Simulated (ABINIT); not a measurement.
## BaO (Fm-3m): G0W0 with and without spin-orbit coupling

Is the spin-orbit change of the gap of BaO (Fm-3m) the same in DFT and in GW?

Calculated with ABINIT 10.8.3; PBE and many-body steps on it, plane waves.

The database entry behind the starting cell differs from later determinations by our own check (about 0.7 % short), so it need not match the best structure at ambient conditions.

## 1. The starting structure

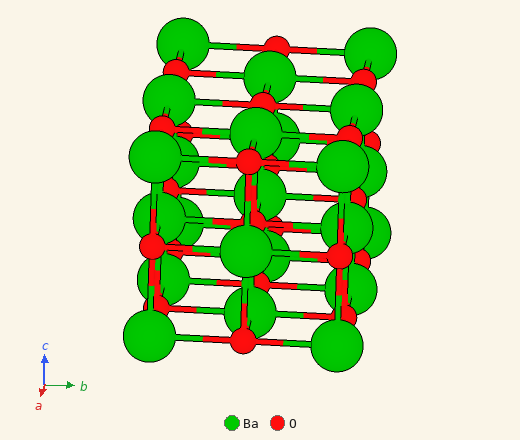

The starting structure, seen slightly off an axis (barium green, oxygen red). 2×1×1 cells are drawn. This picture shows the conventional cell, with its axes. Some periodic images of atoms are drawn too.

The cell and positions come from the Crystallography Open Database and are kept as given unless a step says otherwise. Spin-orbit coupling is left out unless a step names it.

## 2. Empty states on the mesh, 4×4×4 mesh, 96 bands

This step: ABINIT 10.8.3; DFT, PBE, plane waves, norm-conserving pseudopotentials.

The sums over transitions need many empty states on a uniform mesh; this step solves for them.

Contents of run.abi:

```
acell 3*1.0 Angstrom
rprim 
  -0.000000000000 2.750000000000 2.750000000000
  2.750000000000 -0.000000000000 2.750000000000
  2.750000000000 2.750000000000 -0.000000000000
ntypat 2
znucl 56 8
natom 2
typat 1 2
xred 
  0.000000000000 0.000000000000 0.000000000000
  0.500000000000 0.500000000000 0.500000000000
pp_dirpath "pseudos"
pseudos "Ba.upf, O.upf"
ecut 36
ngkpt 4 4 4
nshiftk 1
shiftk 0 0 0
kptopt 1
chksymbreak 0
irdden 1
istwfk *1
nband 96
prtvol 0
optdriver 6
gwr_task "HDIAGO"
paral_kgb 0
occopt 1
indata_prefix "in"
outdata_prefix "out"
tmpdata_prefix "tmp"
```

Command:

```console
> OMP_NUM_THREADS=1 mpirun -n 4 abinit run.abi > log
```

Numbers of over 12 decimals in the logs are rounded to 6 here.

Log:

```text
.Version 10.8.3 of ABINIT. v10.8.2 released Aug 2026.

 Symmetries : space group Fm -3 m (#225); Bravais cF (face-center cubic)
[... echo of the input left out ...]
== DATASET  1 ==================================================================
-   mpi_nproc: 4, omp_nthreads: 1 (-1 if OMP is not activated)

--- !DatasetInfo
iteration_state: {dtset: 1, }
dimensions: {natom: 2, nkpt: 8, mband: 96, nsppol: 1, nspinor: 1, nspden: 1, mpw: 2914, }
cutoff_energies: {ecut:  36.0, pawecutdg:  -1.0, }
[...]
Direct band gap semiconductor
 Fundamental gap:     1.938 (eV)
   VBM:     5.775 (eV) at k: [ 5.0000E-01,  5.0000E-01,  0.0000E+00]
   CBM:     7.713 (eV) at k: [ 5.0000E-01,  5.0000E-01,  0.0000E+00]
 Direct gap:         1.938 (eV) at k: [ 5.0000E-01,  5.0000E-01,  0.0000E+00]

== END DATASET(S) ==============================================================
================================================================================

 -outvars: echo values of variables after computation  --------
           etotal      0.0000000000E+00
            nband          96
             nkpt           8
          spgroup         225
 [... the other variables as echoed above ...]

 Calculation completed.
```

Elapsed: 32 s, on 4 MPI ranks of Arm Neoverse V2, shared host; peak memory 2 GiB.

Numbers from this step:

- gap: 1.938 eV
- k of the valence top: 0.5, 0.5, 0
- k of the conduction bottom: 0.5, 0.5, 0
- least direct gap: 1.938 eV
- k points computed: 8
- lowest point of the top converged band, above the valence top: 78.2211 eV

On this mesh the gap is 1.938 eV.

The density comes from a self-consistent run that is not shown.

## 3. Screening, 4×4×4 mesh, 88 bands, screening to 149.7 eV

The RPA dielectric matrix is built and inverted for each q.

This step: RPA screening on PBE, plane waves, norm-conserving pseudopotentials.

run.abi, as its differences from that of step 2:

```diff
@@ -20,10 +20,11 @@
 chksymbreak 0
-irdden 1
 istwfk *1
-nband 96
-prtvol 0
-optdriver 6
-gwr_task "HDIAGO"
-paral_kgb 0
 occopt 1
+irdwfk 1
+optdriver 3
+nband 88
+ecuteps 5.5
+inclvkb 0
+awtr 1
+symchi 1
 indata_prefix "in"
```

Log:

```text
.Version 10.8.3 of ABINIT. v10.8.2 released Aug 2026.

 Symmetries : space group Fm -3 m (#225); Bravais cF (face-center cubic)
[... echo of the input left out ...]
== DATASET  1 ==================================================================
-   mpi_nproc: 4, omp_nthreads: 1 (-1 if OMP is not activated)

--- !DatasetInfo
iteration_state: {dtset: 1, }
dimensions: {natom: 2, nkpt: 8, mband: 88, nsppol: 1, nspinor: 1, nspden: 1, mpw: 2914, }
cutoff_energies: {ecut:  36.0, pawecutdg:  -1.0, }
electrons: {nelect:   1.60000000E+01, charge:   0.00000000E+00, occopt:   1.00000000E+00, tsmear:   1.00000000E-02, }

 SCREENING: Calculation of the susceptibility and dielectric matrices

 Based on a program developped by R.W. Godby, V. Olevano, G. Onida, and L. Reining.
 Incorporated in ABINIT by V. Olevano, G.-M. Rignanese, and M. Torrent.
.Using double precision arithmetic ; gwpc =  8

[... cell and pseudopotentials left out ...]
--------------------------------------------------------------------------------

 ==== K-mesh for the wavefunctions ====
 Number of points in the irreducible wedge :     8
[... list of points left out ...]
 Together with 48 symmetry operations and time-reversal symmetry
 yields    64 points in the full Brillouin Zone.

 ==== Q-mesh for the screening function ====
 Number of points in the irreducible wedge :     8
[... list of points left out ...]
 Together with 48 symmetry operations and time-reversal symmetry
 yields    64 points in the full Brillouin Zone.

 setmesh: FFT mesh size selected  =    27x   27x   27
          total number of points  =        19683

 vcoul_init : cutoff-mode = AUXILIARY_FUNCTION
 q-points for optical limit:   1
     1)      0.000010    0.000020    0.000030

- screening: taking advantage of time-reversal symmetry
- Maximum band index for partially occupied states nbvw = 8
- Remaining bands to be divided among processors   nbcw = 80
- Number of bands treated by each node ~20

 Number of electrons calculated from density =   16.0000; Expected =   16.0000
 average of density, n =  0.057003
 r_s =    1.6119
 omega_plasma =   23.0305 [eV]

 calculating chi0 at frequencies [eV] :
  1    0.000000E+00    0.000000E+00
  2    0.000000E+00    2.303049E+01

--------------------------------------------------------------------------------
  q-point number  1        q = ( 0.000000, 0.000000, 0.000000) [r.l.u.]
--------------------------------------------------------------------------------
[... chi0 elements left out ...]
 For q-point:  0.000010 0.000020 0.000030
  dielectric constant =   4.6007
  dielectric constant without local fields =   5.0812

  Average fulfillment of the sum rule on Im[epsilon] for q-point    1 :     78.64  [%]
[... wings left out ...]
  q-point number  2        q = ( 0.250000, 0.000000, 0.000000) [r.l.u.]
--------------------------------------------------------------------------------
[... chi0 elements left out ...]
  Average fulfillment of the sum rule on Im[epsilon] for q-point    2 :     91.20  [%]

 [... 6 further q-points ...]
```

Run time: 9.8 s. Hardware: 4 MPI ranks; peak memory 0.6 GiB.

Numbers from this step:

```
ε∞ with local fields, on this mesh, along the program's q direction : 4.601
the same without local fields                                       : 5.081
plasma frequency                                                    : 23.03 eV
plane waves in the screening matrix                                 : 169
```

Local fields lower ε∞ by 9 %. On a Γ-centred mesh this coarse the value itself is usually too large, while a short band sum pulls it down.

## 4. Scalar-relativistic

The self-energy is evaluated for the states that the input lists, and the levels follow from it, in one-shot runs by the linearised quasiparticle equation.

This step: G0W0 on PBE, plane waves, norm-conserving pseudopotentials.

run.abi, as its differences from that of step 3:

```diff
@@ -23,8 +23,17 @@
 irdwfk 1
-optdriver 3
+optdriver 4
 nband 88
+gwcalctyp 0
+ecutsigx 36
+symsigma 1
+nkptgw 2
+kptgw 
+  0.5000000000 0.5000000000 0.0000000000
+  0.0000000000 0.0000000000 0.0000000000
+bdgw 
+  6 10
+  6 12
 ecuteps 5.5
-inclvkb 0
-awtr 1
-symchi 1
+irdscr 1
+ppmodel 1
 indata_prefix "in"
```

Log:

```text
.Version 10.8.3 of ABINIT. v10.8.2 released Aug 2026.

 Symmetries : space group Fm -3 m (#225); Bravais cF (face-center cubic)
[... echo of the input left out ...]
== DATASET  1 ==================================================================
-   mpi_nproc: 4, omp_nthreads: 1 (-1 if OMP is not activated)

--- !DatasetInfo
iteration_state: {dtset: 1, }
dimensions: {natom: 2, nkpt: 8, mband: 88, nsppol: 1, nspinor: 1, nspden: 1, mpw: 2914, }
cutoff_energies: {ecut:  36.0, pawecutdg:  -1.0, }
electrons: {nelect:   1.60000000E+01, charge:   0.00000000E+00, occopt:   1.00000000E+00, tsmear:   1.00000000E-02, }

 SIGMA: Calculation of the GW corrections

 Based on a program developped by R.W. Godby, V. Olevano, G. Onida, and L. Reining.
 Incorporated in ABINIT by V. Olevano, G.-M. Rignanese, and M. Torrent.
.Using double precision arithmetic ; gwpc =  8

[... cell and pseudopotentials left out ...]
--------------------------------------------------------------------------------

 ==== K-mesh for the wavefunctions ====
 Number of points in the irreducible wedge :     8
[... list of points left out ...]
 Together with 48 symmetry operations and time-reversal symmetry
 yields    64 points in the full Brillouin Zone.

 ==== Q-mesh for screening function ====
 Number of points in the irreducible wedge :     8
[... list of points left out ...]
 Together with 48 symmetry operations and time-reversal symmetry
 yields    64 points in the full Brillouin Zone.

 vcoul_init : cutoff-mode = AUXILIARY_FUNCTION
 q-points for optical limit:   1
     1)      0.000010    0.000020    0.000030
 setmesh: FFT mesh size selected  =    40x   40x   40
          total number of points  =        64000

 Number of electrons calculated from density =   16.0000; Expected =   16.0000
 average of density, n =  0.057003
 r_s =    1.6119
 omega_plasma =   23.0305 [eV]

 === KS Band Gaps ===
  >>>> For spin  1
   Minimum direct gap =   1.9384 [eV], located at k-point      :   0.5000  0.5000  0.0000
   Fundamental gap    =   1.9384 [eV], Top of valence bands at :   0.5000  0.5000  0.0000
                                       Bottom of conduction at :   0.5000  0.5000  0.0000
 SIGMA fundamental parameters:
 PLASMON POLE MODEL  1
 number of plane-waves for SigmaX                 2891
 number of plane-waves for SigmaC and W            169
 number of plane-waves for wavefunctions          2891
 number of bands                                    88
 number of independent spin polarizations            1
 number of spinorial components                      1
 number of k-points in IBZ                           8
 number of q-points in IBZ                           8
 number of symmetry operations                      48
 number of k-points in BZ                           64
 number of q-points in BZ                           64
 number of frequencies for dSigma/dE                 9
 frequency step for dSigma/dE [eV]                0.25
 number of omega for Sigma on real axis              0
 max omega for Sigma on real axis  [eV]           0.00
 zcut for avoiding poles [eV]                     0.10

 EPSILON^-1 parameters (SCR file):
 dimension of the eps^-1 matrix on file            169
 dimension of the eps^-1 matrix used               169
 number of plane-waves for wavefunctions          2891
 number of bands                                    88
 number of q-points in IBZ                           8
 number of frequencies                               2
 number of real frequencies                          1
 number of imag frequencies                          1

 matrix elements of self-energy operator (all in [eV])

 Perturbative Calculation

--- !SelfEnergy_ee
iteration_state: {dtset: 1, }
kpoint     : [   0.500,    0.500,    0.000, ]
spin       : 1
KS_gap     :    1.938
QP_gap     :    2.779
Delta_QP_KS:    0.841
data: !SigmaeeData |
     Band     E0 <VxcDFT>   SigX SigC(E0)      Z dSigC/dE  Sig(E)    E-E0       E
        6   5.561 -18.626 -23.551   4.365   0.765  -0.306 -19.055  -0.429   5.132
        7   5.561 -18.626 -23.551   4.365   0.765  -0.306 -19.055  -0.429   5.132
        8   5.775 -18.635 -23.382   4.189   0.770  -0.299 -19.064  -0.429   5.345
        9   7.713  -8.670  -4.499  -3.684   0.844  -0.185  -8.259   0.412   8.124
       10  11.860 -11.622  -6.690  -3.928   0.833  -0.201 -10.786   0.836  12.695

--- !SelfEnergy_ee
iteration_state: {dtset: 1, }
kpoint     : [   0.000,    0.000,    0.000, ]
spin       : 1
KS_gap     :    4.097
QP_gap     :    4.951
Delta_QP_KS:    0.854
data: !SigmaeeData |
     Band     E0 <VxcDFT>   SigX SigC(E0)      Z dSigC/dE  Sig(E)    E-E0       E
        6   5.336 -18.454 -23.546   4.495   0.762  -0.312 -18.908  -0.455   4.881
[...]
10  10.476  -9.825  -4.967  -4.009   0.838  -0.193  -9.113   0.712  11.188
       11  10.476  -9.825  -4.967  -4.009   0.838  -0.193  -9.113   0.712  11.188
       12  10.476  -9.825  -4.967  -4.009   0.838  -0.193  -9.113   0.712  11.188

== END DATASET(S) ==============================================================
================================================================================

 -outvars: echo values of variables after computation  --------
           etotal      0.0000000000E+00
            nband          88
             nkpt           8
          spgroup         225
 [... the other variables as echoed above ...]

 Calculation completed.
```

The job ended after 5.6 s (4 MPI ranks; peak memory 0.58 GiB).

Numbers from this step:

- G0W0 gap on the points computed: 2.779 eV
- starting gap on the mesh: 1.938 eV
- k of the valence top: 0.5, 0.5, 0
- k of the conduction bottom: 0.5, 0.5, 0
- Z at the valence top: 0.77
- Z at the conduction bottom: 0.844
- least direct G0W0 gap on the computed points: 2.779 eV

The gap on the mesh goes from 1.94 eV to 2.78 eV, a correction of +0.84 eV.

## 5. Empty states on the mesh, 4×4×4 mesh, 192 bands

This step: DFT, PBE with spin-orbit coupling, plane waves, norm-conserving pseudopotentials.

run.abi, as its differences from that of step 4:

```diff
@@ -15,2 +15,3 @@
 ecut 36
+nspinor 2
 ngkpt 4 4 4
@@ -20,20 +21,10 @@
 chksymbreak 0
+iscf -2
+irdden 1
 istwfk *1
-occopt 1
-irdwfk 1
-optdriver 4
-nband 88
-gwcalctyp 0
-ecutsigx 36
-symsigma 1
-nkptgw 2
-kptgw 
-  0.5000000000 0.5000000000 0.0000000000
-  0.0000000000 0.0000000000 0.0000000000
-bdgw 
-  6 10
-  6 12
-ecuteps 5.5
-irdscr 1
-ppmodel 1
+nband 192
+nbdbuf 16
+tolwfr 1e-09
+nstep 60
+prtvol 0
 indata_prefix "in"
```

Log:

```text
.Version 10.8.3 of ABINIT. v10.8.2 released Aug 2026.

 Symmetries : space group Fm -3 m (#225); Bravais cF (face-center cubic)
[... echo of the input left out ...]
== DATASET  1 ==================================================================
-   mpi_nproc: 4, omp_nthreads: 1 (-1 if OMP is not activated)

--- !DatasetInfo
iteration_state: {dtset: 1, }
dimensions: {natom: 2, nkpt: 8, mband: 192, nsppol: 1, nspinor: 2, nspden: 1, mpw: 2914, }
cutoff_energies: {ecut:  36.0, pawecutdg:  -1.0, }
[...]
3.27887    3.27887    3.32670    3.32670    3.37492    3.37535    3.37583    3.37736
   3.37904    3.37936    3.37956    3.37971    3.38011    3.38023    3.38037    3.38067
 prteigrs : prtvol=0 or 1, do not print more k-points.

== END DATASET(S) ==============================================================
================================================================================

 -outvars: echo values of variables after computation  --------
            nband         192
             nkpt           8
          spgroup         225
 [... the other variables as echoed above ...]

 Calculation completed.
```

Run time: 86 s. Hardware: 4 MPI ranks; peak memory 0.45 GiB.

This step gave:

- gap: 1.888 eV
- k of the valence top: 0.5, 0.5, 0
- k of the conduction bottom: 0.5, 0.5, 0
- least direct gap: 1.888 eV
- k points computed: 8
- lowest point of the top converged band, above the valence top: 78.1636 eV

On this mesh the gap is 1.888 eV.

The density comes from a self-consistent run that is not shown, made with spin-orbit coupling and fully relativistic files.

(Continued in part 2 of 2.)

[Paths, hosts, dates, memory and timing lines, banners, echoed tables and standing remarks are left out of the program output.]

[Logs are printed without paths, hosts, clocks, repeated set-up lines and the standing remarks that a program may print on its own settings, such as how far it seeks lower states.]

[Runs of the session that timed out or met a known fault of the program may be left out.]

[Hosts, paths, dates, database ids (printed as entryN), source tags and the programs' standing remarks are cut or masked in the printed files.]

[G0W0 gaps are taken among the corrected bands and points alone; a level outside them can change the order at an edge.]

[Where the unnamed code stands beside ABINIT at settings called matched, ABINIT's density can come from a denser mesh and the files from another edition; pairs whose starting gaps differed by over 0.03 eV were left out, so agreement reads better than it is.]
